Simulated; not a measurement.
# CSO: states at the band edges and the Seebeck coefficient

CSO, monoclinic, space group Cm (No. 8); a = 5.476 Å, b = 6.548 Å, c = 4.218 Å and β = 105.1°. Bands from the unnamed code (PBEsol, 10 × 10 × 10 k-points) were interpolated to a fine mesh. Transport follows from them with one relaxation time τ for all states and with bands that stay as they are when carriers are added.

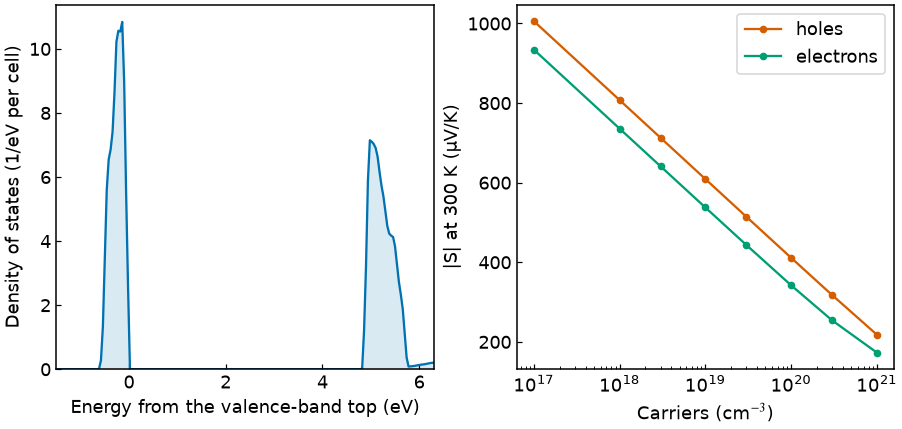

The computed gap is 4.84 eV; gaps from PBEsol are as a rule too small. Within 0.3 eV of the edges of the gap the cell has 2.6 states below and 1.7 above, both spins counted. Where an edge holds more states, the same number of carriers leaves the Fermi level further out of the band, so |S| is larger for holes: 411 against 342 µV/K for electrons at 10²⁰ cm⁻³. A crystal with so wide a gap can hardly be doped like this; the curves show what its bands alone would give. The run says nothing on whether this crystal structure is the stable one.

Wall times in the study that this comes from, which may hold more runs than are used here (unnamed code, PBEsol, CSO, 3 atoms, cutoff 420 eV), all on 2 threads of Intel Xeon Platinum 8488C (Sapphire Rapids), shared host:

| run | k-mesh | dense mesh | runs | wall time |
| --- | --- | --- | --- | --- |
| SCF | 4×4×4 | – | 1 | 1.6 s |
| cell relaxation | 6×6×6 | – | 3 | 24 to 47 s each |
| SCF, dense-mesh levels and bands, from a saved state | 6×6×6 | 10×10×10 | 1 | 10 s |
| SCF and states at listed k-points, from a saved state | 6×6×6 | – | 3 | 3.9 to 10 s each |
